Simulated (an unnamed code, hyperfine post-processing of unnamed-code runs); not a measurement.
# LiMnF4: isotropic lines and sites in a paramagnetic 7Li spectrum

Calculated values: DFT, r2SCAN, plane-wave PAW, default files (PAW set soft_2), collinear spin, scalar-relativistic (unnamed code), contact and point-dipole shifts scaled to 330 K with Θ = 0 K (a pure Curie law); spin-only moments, above the ordering temperature.

```
Mn F Li
1.0
     5.63952   -2.75138    0.00000
     5.63952    2.75138    0.00000
    -2.05885    0.00000    4.47682
Mn F Li
2 8 2
Cartesian
  6.3434 -1.3593 4.4743
  7.3729 1.3593 2.2359
  2.7366 -0.6540 3.5766
  7.8091 -0.6787 3.5813
  3.7660 0.6540 1.3382
  8.8385 0.6787 1.3428
  1.2938 0.7071 0.8713
  6.3726 0.6567 0.8720
  0.2644 -0.7071 3.1097
  5.3431 -0.6567 3.1104
  5.0793 -0.9215 1.1014
  4.0499 0.9215 3.3398
```

7Li MAS at 4.7 T (77.8 MHz), 62.5 kHz, 330 K; contact and dipolar shift alone, no orbital or quadrupolar part; lines under 1.5 % of the strongest are left out. NMR lines, with heights relative to the strongest:

```csv
position (ppm),intensity
-604.1,13
199.4,100
1003.0,9.0
1806.6,2.7
```

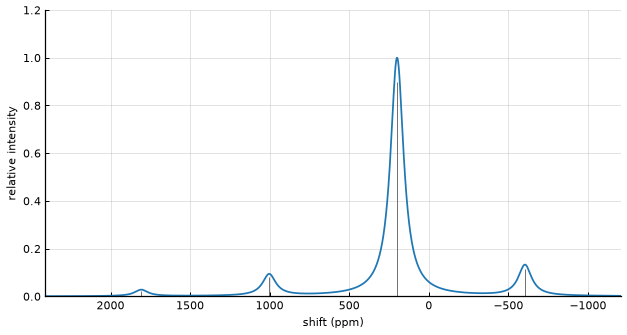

The NMR spectrum, broadened with Lorentzians of width 100 ppm; bars mark the lines.

Q: Find the isotropic shifts among the lines and assign them to the Li sites.

Sidebands are spaced by 804 ppm (the spinning rate over the resonance of 77.8 MHz). An isotropic line need not be the tallest: it is the area-weighted centre of its own family of sidebands, and the one that stays put when the rate is changed. Isotropic shifts: 199 ppm for atom 11 and the 1 atom equivalent to it (6 Mn through links of 122 to 125° (4) and 138° (2)), reduced anisotropy 992 ppm.

Cost of the run (unnamed code, SCF and fields at the nuclei, r2SCAN, spin-polarised, LiMnF4, 12 atoms, k-mesh 5×5×5, cutoff 500 eV): 74 s of wall time on 4 threads of Arm Neoverse V1, shared host.

[Logs are printed without paths, hosts, clocks, repeated set-up lines and the standing remarks that a program may print on its own settings, such as how far it seeks lower states.]

[Hosts, paths, dates, database ids (printed as entryN), source tags and the programs' standing remarks are cut or masked in the printed files.]
